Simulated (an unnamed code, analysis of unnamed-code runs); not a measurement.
**Charge state −1 of NVH in C (Fd-3m)**

One charge state (−1) of a complex in C (Fd-3m), run in a cell of 64 host atoms with 1 site emptied, 1 N put on a site of the host and 1 H added.

Method: plane-wave PAW DFT, r2SCAN; relaxation and single points of a defect supercell at fixed charge in a uniform background, in the unnamed code.

### Step 1. Set-up

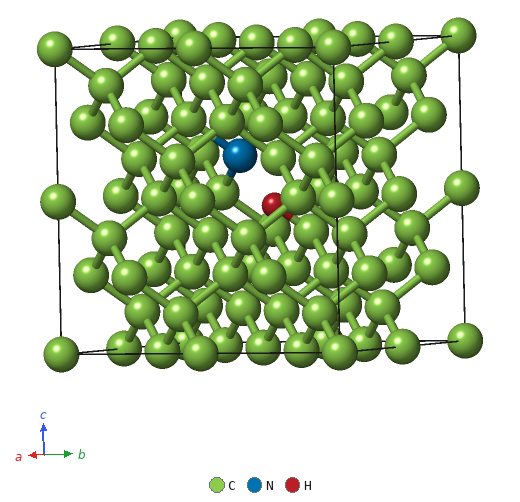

The starting structure, seen slightly off an axis (carbon green, nitrogen blue, hydrogen red). Bonds to atoms that aren't drawn are left out. Some periodic images of atoms are drawn too.

The cell holds 64 atoms: 62 C, 1 N and 1 H. Cell: a = 7.121 Å, b = 7.121 Å, c = 7.121 Å, α = 90.0°, β = 90.0°, γ = 90.0°. It derives from C (space group Fd-3m). Nearest the centre at fractional (0.500, 0.500, 0.500): H64 at 0.44 Å, C23 at 1.54 Å, C38 at 1.54 Å, C60 at 1.54 Å, N16 at 1.54 Å, C28 at 2.52 Å, C19 at 2.52 Å, C12 at 2.52 Å. The cell carries charge −1.

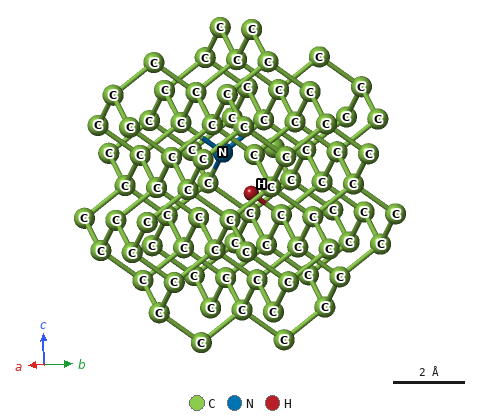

The atoms within 5 Å of the centre.

Known beforehand: the electronic dielectric constant, 5.87, and the static one, 5.87, from a response run on this crystal (DFPT, PBEsol) at that run's own cell.

The cell's shortest repeat is 7.1 Å.

The run is spin-polarised, with the moment locked to 1 μB.

### Step 2. Relaxation, r2SCAN

Each atom starts 0.05 Å or so off its site in a random direction: a symmetric start keeps its symmetry, and would miss off-centre moves and Jahn–Teller distortions. Forces are taken at the zone centre alone. The cell holds 1 electron more than the neutral one, with a uniform background that keeps it neutral on the whole. The electron count is odd, so at least one spin is unpaired; this run locks the moment at 1 μB.

qm1_M1.relax_smeared/input.yaml

```yaml
crystal:
  lattice:
    - [7.1205178, 0.0, 0.0]
    - [0.0, 7.1205178, 0.0]
    - [0.0, 0.0, 7.1205178]
  atoms:
    - { symbol: C, position: [0.0, 0.0, 0.0] }
    - { symbol: C, position: [0.0, 0.25, 0.25] }
    - { symbol: C, position: [0.25, 0.0, 0.25] }
    - { symbol: C, position: [0.25, 0.25, 0.0] }
    - { symbol: C, position: [0.125, 0.125, 0.125] }
    - { symbol: C, position: [0.125, 0.375, 0.375] }
    - { symbol: C, position: [0.375, 0.125, 0.375] }
    - { symbol: C, position: [0.375, 0.375, 0.125] }
    - { symbol: C, position: [0.0, 0.0, 0.5] }
    - { symbol: C, position: [0.0, 0.25, 0.75] }
    - { symbol: C, position: [0.25, 0.0, 0.75] }
    - { symbol: C, position: [0.25, 0.25, 0.5] }
    - { symbol: C, position: [0.125, 0.125, 0.625] }
    - { symbol: C, position: [0.125, 0.375, 0.875] }
    - { symbol: C, position: [0.375, 0.125, 0.875] }
    - { symbol: "N", position: [0.375, 0.375, 0.625] }
    - { symbol: C, position: [0.0, 0.5, 0.0] }
    - { symbol: C, position: [0.0, 0.75, 0.25] }
    - { symbol: C, position: [0.25, 0.5, 0.25] }
    - { symbol: C, position: [0.25, 0.75, 0.0] }
    - { symbol: C, position: [0.125, 0.625, 0.125] }
    - { symbol: C, position: [0.125, 0.875, 0.375] }
    - { symbol: C, position: [0.375, 0.625, 0.375] }
    - { symbol: C, position: [0.375, 0.875, 0.125] }
    - { symbol: C, position: [0.0, 0.5, 0.5] }
    - { symbol: C, position: [0.0, 0.75, 0.75] }
    - { symbol: C, position: [0.25, 0.5, 0.75] }
    - { symbol: C, position: [0.25, 0.75, 0.5] }
    - { symbol: C, position: [0.125, 0.625, 0.625] }
    - { symbol: C, position: [0.125, 0.875, 0.875] }
    - { symbol: C, position: [0.375, 0.625, 0.875] }
    - { symbol: C, position: [0.375, 0.875, 0.625] }
    - { symbol: C, position: [0.5, 0.0, 0.0] }
    - { symbol: C, position: [0.5, 0.25, 0.25] }
    - { symbol: C, position: [0.75, 0.0, 0.25] }
    - { symbol: C, position: [0.75, 0.25, 0.0] }
    - { symbol: C, position: [0.625, 0.125, 0.125] }
    - { symbol: C, position: [0.625, 0.375, 0.375] }
    - { symbol: C, position: [0.875, 0.125, 0.375] }
    - { symbol: C, position: [0.875, 0.375, 0.125] }
    - { symbol: C, position: [0.5, 0.0, 0.5] }
    - { symbol: C, position: [0.5, 0.25, 0.75] }
    - { symbol: C, position: [0.75, 0.0, 0.75] }
    - { symbol: C, position: [0.75, 0.25, 0.5] }
    - { symbol: C, position: [0.625, 0.125, 0.625] }
    - { symbol: C, position: [0.625, 0.375, 0.875] }
    - { symbol: C, position: [0.875, 0.125, 0.875] }
    - { symbol: C, position: [0.875, 0.375, 0.625] }
    - { symbol: C, position: [0.5, 0.5, 0.0] }
    - { symbol: C, position: [0.5, 0.75, 0.25] }
    - { symbol: C, position: [0.75, 0.5, 0.25] }
    - { symbol: C, position: [0.75, 0.75, 0.0] }
    - { symbol: C, position: [0.625, 0.625, 0.125] }
    - { symbol: C, position: [0.625, 0.875, 0.375] }
    - { symbol: C, position: [0.875, 0.625, 0.375] }
    - { symbol: C, position: [0.875, 0.875, 0.125] }
    - { symbol: C, position: [0.5, 0.75, 0.75] }
    - { symbol: C, position: [0.75, 0.5, 0.75] }
    - { symbol: C, position: [0.75, 0.75, 0.5] }
    - { symbol: C, position: [0.625, 0.625, 0.625] }
    - { symbol: C, position: [0.625, 0.875, 0.875] }
    - { symbol: C, position: [0.875, 0.625, 0.875] }
    - { symbol: C, position: [0.875, 0.875, 0.625] }
    - { symbol: H, position: [0.464353, 0.535647, 0.464353] }
  host:
    repeats: [2, 2, 2]
    atoms:
      - { symbol: C, position: [0.0, 0.0, 0.0] }
      - { symbol: C, position: [0.0, 0.5, 0.5] }
      # ... 6 more atoms of the perfect host
total_charge: -1
basis:
  ecutwfc: 500
  xc_grid: 2
hamiltonian:
  xc: r2scan
kpoints:
  mp_grid: { grid: [1, 1, 1] }
magnetization:
  spin_polarized: true
  initial_magnetization: 1
  spin_locking: { lock_magnetization: hard }
scf:
  occupations: { method: fermi_dirac, width: 0.01 }
  max_iter: 60
output:
  forces: true
  charged_corrections:
    epsilon: 5.87
    static_epsilon: 5.87
    defect_position: [0.5, 0.5, 0.5]
relax:
  f_tol: 0.01
  max_steps: 80
  random_displacement: { amplitude: 0.05, seed: 4202 }
checkpoint:
  write: "../qm1_M1.relax_smeared.run"
  compress: false
  write_wavefunctions: true
  write_every: 100000
```

Run with:

```
> dft run input.yaml --threads 4 --pin off --max-ram 8478MiB --backend cpu --events-out ev --progress --plain --runs-dir out
```

Numbers of over 12 decimals in the logs are rounded to 6 here.

The log of the run:

```text
[... repeated set-up lines and file paths are left out, and long positions are rounded to six places ...]
Warning: This run holds its total moment fixed (magnetization.spin_locking.lock_magnetization: hard) and mixes its density by anderson or broyden (scf.mixing.algorithm, typed or taken by auto). [...]
Engine: dft, aarch64-unknown-linux-gnu
Pseudopotentials: kind: paw
Pseudopotential: C, paw, valence charge 4, recommended cutoff 500 eV (meta_gga), C.paw
Pseudopotential: N, paw, valence charge 5, recommended cutoff 500 eV (meta_gga), N.paw
Pseudopotential: H, paw, valence charge 1, recommended cutoff 500 eV (meta_gga), H.paw
Functional definition: r2SCAN
  parameter k0 = 0.174
  parameter k1 = 0.065
  parameter a1 = 4.9479
  exchange = r2scan_x(k0 = k0, k1 = k1, a1 = a1)
  correlation = r2scan_c
Crystal: 64 atoms, lattice volume = 361.023 Å³
Basis set: ecut = 500 eV, 9093 PW (Γ), exchange–correlation on 108×108×108 points (8 copies of the dense FFT grid, shifted against one another)
Bands: 192, of which v1, the nominal top of the filled ones, is band 128 counted from 1 (127 counted from 0)
Symmetry: 1 space group operations
k-points: 1
Non-local potential: C, projectors of the file, l = 0: 2, l = 1: 2, l = 2: 1
Non-local potential: N, projectors of the file, l = 0: 2, l = 1: 2, l = 2: 1
Non-local potential: H, projectors of the file, l = 0: 2, l = 1: 1
PAW form: soft (Blöchl's): semilocal exchange-correlation on the pseudo side does not see the compensation charge
PAW frozen core: C, regenerated for the run's functional (the file was generated under x = pbe(κ = 0.804, μ = 0.219515), c = pbe(β = 0.066725))
PAW frozen core: N, regenerated for the run's functional (the file was generated under x = pbe(κ = 0.804, μ = 0.219515), c = pbe(β = 0.066725))
PAW one-centre angular grid: C, 302 points (default); XC on 239 of its mesh's 2573 points in the sphere
PAW one-centre angular grid: N, 302 points (default); XC on 160 Gauss nodes
PAW one-centre angular grid: H, 302 points (default); XC on 160 Gauss nodes
Initial density: superposition of atomic densities (chi_scale 0.1, normalization cell, long waves kept (reshape's long-wave potential 0.21 eV rms))
Starting moments: Σ|m| = 1 μB on 64 of 64 sites
Initial wavefunctions: pseudopotential atomic-orbital guess
Functional: x = r2scan, c = r2scan; τ floored in thin density (d = 2e-4 eV/Å³)
SCF iter   1: F=—  HF=-15972.429385 eV  |F-HF|=—  |Δ(HF+E_count)|=         —  Δρ=7.21e-2 (↑7.21e-2 ↓7.08e-2)  dr2=5.28e1  dr2_τ=3.99e0  dr2_m=2.13e-1  M=1.000 μB ∫|m|=1.003 μB  β_m=1.20  ethr=3.10e-3  ⟨swp⟩=6.0  Hψ=1508  notcnv=0  defer=98
preconditioner: auto → Resta (q_TF=auto, 2.575 Å⁻¹)  ε∞=4.0  [insulator: Δε(μ)=0.414 eV  Ē_g=18.165 eV  σ=0.010 eV  W_gap=1.00  n_scr=92 (ndim 8)  ℏωp=31.2 eV  f_vac=0.000  D(μ)=0.00/eV (n_scr^D=0)  ε∞_Penn≈4.0]
spin=Collinear: Resta preconditioning applied to the charge; magnetization (m = ρ↑ − ρ↓) channel mixes plain (no charge-response kernel on spin).
SCF iter   2: F=—  HF=-15969.734706 eV  |F-HF|=—  |Δ(HF+E_count)|=    2.69e0  Δρ=5.21e-2 (↑5.21e-2 ↓5.20e-2)  dr2=2.81e1  dr2_τ=1.47e-1  dr2_m=7.92e-3  M=1.000 μB ∫|m|=1.175 μB  β_m=1.20  ethr=3.10e-3  ⟨swp⟩=3.0  Hψ=691  notcnv=0  defer=114  κ⁻¹=1.0e0(r=1)
SCF iter   3: F=—  HF=-15966.931623 eV  |F-HF|=—  |Δ(HF+E_count)|=    2.80e0  Δρ=2.26e-2 (↑2.24e-2 ↓2.26e-2)  dr2=5.39e0  dr2_τ=3.00e-2  dr2_m=7.05e-3  M=1.000 μB ∫|m|=1.282 μB  β_m=1.20  ethr=3.10e-3  ⟨swp⟩=3.0  Hψ=491  notcnv=0  defer=114  κ⁻¹=1.9e-1(r=2)
SCF iter   4: F=—  HF=-15966.224638 eV  |F-HF|=—  |Δ(HF+E_count)|=   7.07e-1  Δρ=5.56e-3 (↑5.56e-3 ↓5.51e-3)  dr2=2.71e-1  dr2_τ=4.03e-3  dr2_m=3.42e-3  M=1.000 μB ∫|m|=1.275 μB  β_m=1.20  ethr=2.11e-3  ⟨swp⟩=3.0  Hψ=712  notcnv=0  defer=114  κ⁻¹=4.4e-3(r=3)
SCF iter   5: F=—  HF=-15966.358303 eV  |F-HF|=—  |Δ(HF+E_count)|=   1.34e-1  Δρ=3.05e-3 (↑2.68e-3 ↓3.05e-3)  dr2=7.28e-2  dr2_τ=1.05e-3  dr2_m=1.23e-3  M=1.000 μB ∫|m|=1.235 μB  β_m=1.20  ethr=1.06e-4  ⟨swp⟩=3.0  Hψ=512  notcnv=0  defer=114  κ⁻¹=7.7e-4(r=4)
SCF iter   6: F=—  HF=-15966.389936 eV  |F-HF|=—  |Δ(HF+E_count)|=   3.16e-2  Δρ=1.56e-3 (↑1.56e-3 ↓1.37e-3)  dr2=1.26e-2  dr2_τ=3.62e-4  dr2_m=4.59e-4  M=1.000 μB ∫|m|=1.244 μB  β_m=1.20  ethr=2.85e-5  ⟨swp⟩=3.0  Hψ=512  notcnv=0  defer=114  κ⁻¹=3.9e-4(r=5)
SCF iter   7: F=—  HF=-15966.401575 eV  |F-HF|=—  |Δ(HF+E_count)|=   1.16e-2  Δρ=1.10e-3 (↑6.48e-4 ↓1.10e-3)  dr2=6.32e-3  dr2_τ=1.51e-4  dr2_m=7.87e-4  M=1.000 μB ∫|m|=1.241 μB  β_m=1.20  ethr=4.93e-6  ⟨swp⟩=3.0  Hψ=486  notcnv=0  defer=114  κ⁻¹=1.2e-4(r=6)
SCF iter   8: F=—  HF=-15966.402507 eV  |F-HF|=—  |Δ(HF+E_count)|=   9.33e-4  Δρ=8.48e-4 (↑5.85e-4 ↓8.48e-4)  dr2=4.33e-3  dr2_τ=8.14e-5  dr2_m=2.94e-4  M=1.000 μB ∫|m|=1.239 μB  β_m=1.20  ethr=2.48e-6  ⟨swp⟩=2.5  Hψ=483  notcnv=0  defer=114  κ⁻¹=1.1e-5(r=7)
SCF iter   9: F=—  HF=-15966.403291 eV  |F-HF|=—  |Δ(HF+E_count)|=   7.84e-4  Δρ=3.77e-4 (↑3.34e-4 ↓3.77e-4)  dr2=6.58e-4  dr2_τ=2.21e-5  dr2_m=3.52e-5  M=1.000 μB ∫|m|=1.238 μB  β_m=1.20  ethr=1.70e-6  ⟨swp⟩=3.0  Hψ=546  notcnv=0  defer=114  κ⁻¹=2.8e-6(r=8)
SCF iter  10: F=—  HF=-15966.403675 eV  |F-HF|=—  |Δ(HF+E_count)|=   3.84e-4  Δρ=1.09e-4 (↑8.44e-5 ↓1.09e-4)  dr2=8.41e-5  dr2_τ=1.60e-6  dr2_m=7.73e-6  M=1.000 μB ∫|m|=1.239 μB  β_m=1.20  ethr=2.58e-7  ⟨swp⟩=2.0  Hψ=625  notcnv=0  defer=114  κ⁻¹=1.8e-6(r=8)
SCF iter  11: F=—  HF=-15966.403708 eV  |F-HF|=—  |Δ(HF+E_count)|=   3.27e-5  Δρ=3.43e-5 (↑3.22e-5 ↓3.43e-5)  dr2=8.94e-6  dr2_τ=1.36e-7  dr2_m=3.35e-7  M=1.000 μB ∫|m|=1.239 μB  β_m=1.20  ethr=3.30e-8  ⟨swp⟩=2.5  Hψ=510  notcnv=0  defer=114  κ⁻¹=1.4e-6(r=8)
SCF iter  12: F=—  HF=-15966.403720 eV  |F-HF|=—  |Δ(HF+E_count)|=   1.24e-5  Δρ=1.37e-5 (↑1.29e-5 ↓1.37e-5)  dr2=1.12e-6  dr2_τ=2.00e-8  dr2_m=3.06e-8  M=1.000 μB ∫|m|=1.239 μB  β_m=1.20  ethr=9.80e-10  ⟨swp⟩=4.0  Hψ=1043  notcnv=0  κ⁻¹=1.7e-5(r=8)
SCF iter  13: F=-15966.403725 eV  HF=-15966.403724 eV  |F-HF|=9.99e-7  |Δ(HF+E_count)|=   3.39e-6  Δρ=6.85e-6 (↑6.54e-6 ↓6.85e-6)  dr2=2.88e-7  dr2_τ=4.70e-9  dr2_m=3.83e-9  M=1.000 μB ∫|m|=1.239 μB  ethr=4.39e-10  ⟨swp⟩=3.0  Hψ=888  notcnv=0
SCF 1 converged in 13 iterations: F = -15966.403725 eV  dr2 = 2.88e-7
  greatest PAW one-centre occupation: 0.802 electrons in one spin orbital (limit 2), on the N atom at site 15 (counted from 0), in its partial waves of l = 0
relax step   1: F+E_penalty+E_count = -15966.40372466 eV  Δ(F+E_penalty+E_count) = +0.000e0 eV  max|allowed force component| = 5.063e0 eV/Å  Δτ_max = 0.0000 Å  (13 SCF iters, dr2 threshold 2.50e-6 eV, accepted)
[...]
SCF iter   3: F=—  HF=-15971.831287 eV  |F-HF|=—  |Δ(HF+E_count)|=   1.59e-6  Δρ=1.92e-5 (↑1.92e-5 ↓1.92e-5)  dr2=2.62e-6  dr2_τ=1.47e-8  dr2_m=4.67e-9  M=1.000 μB ∫|m|=1.271 μB  β_m=1.20  ethr=4.71e-9  ⟨swp⟩=2.0  Hψ=437  notcnv=0  defer=116  κ⁻¹=1.8e-1(r=2)
SCF iter   4: F=—  HF=-15971.831287 eV  |F-HF|=—  |Δ(HF+E_count)|=   7.57e-8  Δρ=7.32e-6 (↑5.78e-6 ↓7.32e-6)  dr2=3.74e-7  dr2_τ=4.12e-9  dr2_m=1.89e-8  M=1.000 μB ∫|m|=1.271 μB  β_m=1.20  ethr=1.03e-9  ⟨swp⟩=2.0  Hψ=521  notcnv=0  defer=116  κ⁻¹=7.8e-3(r=3)
SCF iter   5: F=—  HF=-15971.831287 eV  |F-HF|=—  |Δ(HF+E_count)|=   2.97e-8  Δρ=5.63e-6 (↑4.40e-6 ↓5.63e-6)  dr2=2.63e-7  dr2_τ=1.53e-9  dr2_m=5.73e-9  M=1.000 μB ∫|m|=1.271 μB  β_m=1.20  ethr=3.92e-11  ⟨swp⟩=4.0  Hψ=969  notcnv=0  κ⁻¹=1.1e-3(r=4)
SCF iter   6: F=—  HF=-15971.831287 eV  |F-HF|=—  |Δ(HF+E_count)|=   8.02e-9  Δρ=1.84e-6 (↑1.84e-6 ↓1.75e-6)  dr2=2.09e-8  dr2_τ=5.34e-10  dr2_m=1.94e-9  M=1.000 μB ∫|m|=1.271 μB  β_m=1.20  ethr=3.92e-11  ⟨swp⟩=2.0  Hψ=1137  notcnv=0  κ⁻¹=4.5e-4(r=5)
SCF iter   7: F=—  HF=-15971.831287 eV  |F-HF|=—  |Δ(HF+E_count)|=   9.49e-9  Δρ=2.04e-6 (↑9.41e-7 ↓2.04e-6)  dr2=2.61e-8  dr2_τ=4.83e-10  dr2_m=3.20e-9  M=1.000 μB ∫|m|=1.271 μB  β_m=1.20  ethr=8.21e-12  ⟨swp⟩=3.5  Hψ=807  notcnv=0  κ⁻¹=1.4e-4(r=6)
SCF iter   8: F=-15971.831287 eV  HF=-15971.831287 eV  |F-HF|=3.17e-10  |Δ(HF+E_count)|=   3.25e-9  Δρ=6.62e-7 (↑5.34e-7 ↓6.62e-7)  dr2=2.96e-9  dr2_τ=4.69e-11  dr2_m=1.37e-10  M=1.000 μB ∫|m|=1.271 μB  ethr=8.21e-12  ⟨swp⟩=4.0  Hψ=863  notcnv=0
SCF 6 converged in 8 iterations: F = -15971.831287 eV  dr2 = 2.96e-9
relax step   6: F+E_penalty+E_count = -15971.83128717 eV  Δ(F+E_penalty+E_count) = -7.894e-5 eV  max|allowed force component| = 5.685e-3 eV/Å  Δτ_max = 0.0006 Å  (8 SCF iters, accepted)
NSCF: frozen V_eff on 1 k-points
the band table was solved once a step of the walk had ended and its energy, with any forces and stress, was formed, with the checks that follow a solve (2015 applications of the Hamiltonian). They found nothing against the state; [...]
iter 1 solved again at ethr=1.16e-12 eV; its pass at ethr=3.10e-3 eV (dr2=2.97e-9 eV) is discarded
SCF iter   1: F=—  HF=-15971.831287 eV  |F-HF|=—  |Δ(HF+E_count)|=         —  Δρ=6.63e-7 (↑5.34e-7 ↓6.63e-7)  dr2=2.96e-9  dr2_τ=4.70e-11  dr2_m=1.38e-10  M=1.000 μB ∫|m|=1.271 μB  β_m=1.20  ethr=1.16e-12  ⟨swp⟩=2.5  Hψ=1363  notcnv=0
SCF iter   2: F=-15971.831287 eV  HF=-15971.831287 eV  |F-HF|=1.31e-10  |Δ(HF+E_count)|=  6.58e-10  Δρ=4.77e-7 (↑4.05e-7 ↓4.77e-7)  dr2=2.00e-9  dr2_τ=1.63e-11  dr2_m=2.74e-11  M=1.000 μB ∫|m|=1.271 μB  ethr=1.16e-12  ⟨swp⟩=3.0  Hψ=639  notcnv=0
SCF 7 converged in 2 iterations: F = -15971.831287 eV  dr2 = 2.00e-9
NSCF: frozen V_eff on 1 k-points
the band table was solved once a step of the walk had ended and its energy, with any forces and stress, was formed, with the checks that follow a solve (1427 applications of the Hamiltonian). They found nothing against the state; [...]
SCF converged after 2 iterations
Stability not checked: this state was not tested for a lower state beside it, because the mixer in use, unlike msr1, does not test its closes by its own steps (another_mixer; see scf.mixing.algorithm and scf.lower_state_search)
Magnetization: 1.0000 μB (128.0000 up, 127.0000 down)
Absolute magnetization: 1.2718 μB (∫|ρ↑−ρ↓|, with the PAW one-centre terms)
Spin contamination: 0.0096 ħ² per cell (⟨S²⟩ above its minimum at these occupations)
Per-site moments (μB) at R_I (Å): [(0.000557418, 0.636418), (-0.00117959, 0.634777), (-0.000469775, 0.633874), [... 61 left out ...]
Free energy (F): -15971.831287 eV
Harris-Foulkes:  -15971.831287 eV  (|F-HF|=1.31e-10)
Internal energy: -15971.831287 eV  (E = F + TS)
E sigma→0 (E₀):  -15971.831287 eV
Fermi energy:    15.607634 (↑ 16.295012, ↓ 15.584573) eV
--- Per-component energies (eV) ---
  E_band       = 937.287064
  E_kinetic    = 5922.736381
  E_local      = -4114.533569  (includes V_loc(G=0)·N_el)
  E_nonlocal   = 1681.883049
  E_hartree    = 942.469847
  E_xc         = -3055.553879
  E_vxc        = -4225.842675  (∫ρ·V_xc dr)
  E_paw        = -6380.206027  (= ΣΔE_a)
  E_vpaw       = -435.725868  (= ΣTr[D̂ρ^β])
  E_aug_tail   = -0.000215  (compensation charges beyond the density's cutoff)
  E_vtau       = 223.830358  (kinetic-family band-sum trace: ∫τ·v_τ [+ j·A + Jᵃ·Aᵃ] dr)
  E_ewald      = -10967.061337
  E_core_change = -1.565536  (= ΣΔE_core)
  E_smearing   = -0.000000  (= −TS)
  E_closure    = -0.000000  (closes the sum)
  E_deformation_potential = -21.395444  (in the stress; not in F)
  Σ components = -15971.831287   (vs F -15971.831287, Δ=0.00e0)
--- Forces (eV/Å), atoms counted from 1 ---
  atom   1  C     -0.00159321     0.00123822    -0.00067346
  atom   2  C      0.00160188    -0.00116220    -0.00011441
  [... 9 atoms left out ...]
  atom  12  C      0.00123659     0.00095558     0.00008530
  [... 3 atoms left out ...]
  atom  16  N     -0.00200909    -0.00408624     0.00572479
  [... 2 atoms left out ...]
  atom  19  C     -0.00083173    -0.00069294    -0.00260787
  [... 3 atoms left out ...]
  atom  23  C      0.00029253     0.00083527     0.00421480
  [... 4 atoms left out ...]
  atom  28  C      0.00048052     0.00114131     0.00115731
  [... 9 atoms left out ...]
  atom  38  C     -0.00112813     0.00228368     0.00451323
  [... 3 atoms left out ...]
  atom  42  C     -0.00099496     0.00169370    -0.00373919
  [... 1 atom left out ...]
  atom  44  C      0.00235893    -0.00303695    -0.00174471
  [... 15 atoms left out ...]
  atom  60  C     -0.00027655    -0.00102529     0.00079178
  [... 3 atoms left out ...]
  atom  64  H     -0.00347208    -0.00038260    -0.00333016
  max |Σ_I F_I| component: 3.26e-3 eV/Å
--- Charged-cell corrections in eV (Makov–Payne, q = -1.000 e, ε = 5.870) ---
  F (periodic)     = -15971.831287  (uncorrected; the corrections below are reported, never added to it)
  E_corr1          = +0.488739  (monopole, q²α_M/2εL)
  F Makov-Payne    = -15971.342548  (F + E_corr1; no measured alignment; for a localised charge, not one spread in a band: unchecked)
  no potential alignment in this run, which stands beside a crystal: run the host's input off dft write-host-input, and read the two finished runs by dft place-levels (neither reads a slab, a wire or a sheet, whose cell leaves a vacuum)
--- Band table (eV) ---
  k-point 0 ↑: bands = ["-9.7594", "-8.1371", "-7.3479", "-7.3356", [... 184 left out ...] "24.4321", "24.5089", "24.5141", "24.5648"]
  k-point 0 ↓: bands = ["-9.7475", "-8.1298", "-7.3377", "-7.3259", [... 184 left out ...] "24.4581", "24.5410", "24.5446", "24.5951"]
--- Relaxed structure (6 steps of the walk, 5 accepted, 0 SCFs on fresh bases) ---
  F+E_penalty+E_count = -15971.83128717 eV   max|allowed force component| = 5.685e-3 eV/Å
  atoms:
    - { symbol: C, position: [-0.000350, 0.000842, 0.000365] }
    - { symbol: C, position: [0.000516, 0.250822, 0.251106] }
    [... 9 atoms left out ...]
    - { symbol: C, position: [0.249410, 0.250990, 0.505861] }
    [... 3 atoms left out ...]
    - { symbol: N, position: [0.361576, 0.363392, 0.637807] }
    [... 2 atoms left out ...]
    - { symbol: C, position: [0.248005, 0.503060, 0.248734] }
    [... 3 atoms left out ...]
    - { symbol: C, position: [0.365792, 0.634790, 0.366417] }
    [... 4 atoms left out ...]
    - { symbol: C, position: [0.247993, 0.752486, 0.498141] }
    [... 9 atoms left out ...]
    - { symbol: C, position: [0.638070, 0.367207, 0.366639] }
    [... 3 atoms left out ...]
    - { symbol: C, position: [0.494256, 0.251429, 0.749783] }
    [... 1 atom left out ...]
    - { symbol: C, position: [0.749768, 0.252087, 0.498116] }
    [... 15 atoms left out ...]
    - { symbol: C, position: [0.638055, 0.634548, 0.633982] }
    [... 3 atoms left out ...]
    - { symbol: H, position: [0.453576, 0.549503, 0.451812] }
```

Elapsed: 65 s, on 4 threads of Arm Neoverse V2, shared host; peak memory 0.94 GiB; 4.2 min of CPU time.

(Continued in part 2 of 2.)

[Logs are printed without paths, hosts, clocks, repeated set-up lines and the standing remarks that a program may print on its own settings, such as how far it seeks lower states.]

[Hosts, paths, dates, database ids (printed as entryN), source tags and the programs' standing remarks are cut or masked in the printed files.]

[A defect's name tells the site on which it was built; relaxed atoms can leave that site.]

[For some hosts the program warned that the k-mesh of the response run may be too coarse for force constants and the static dielectric constant; such warnings are not shown here.]
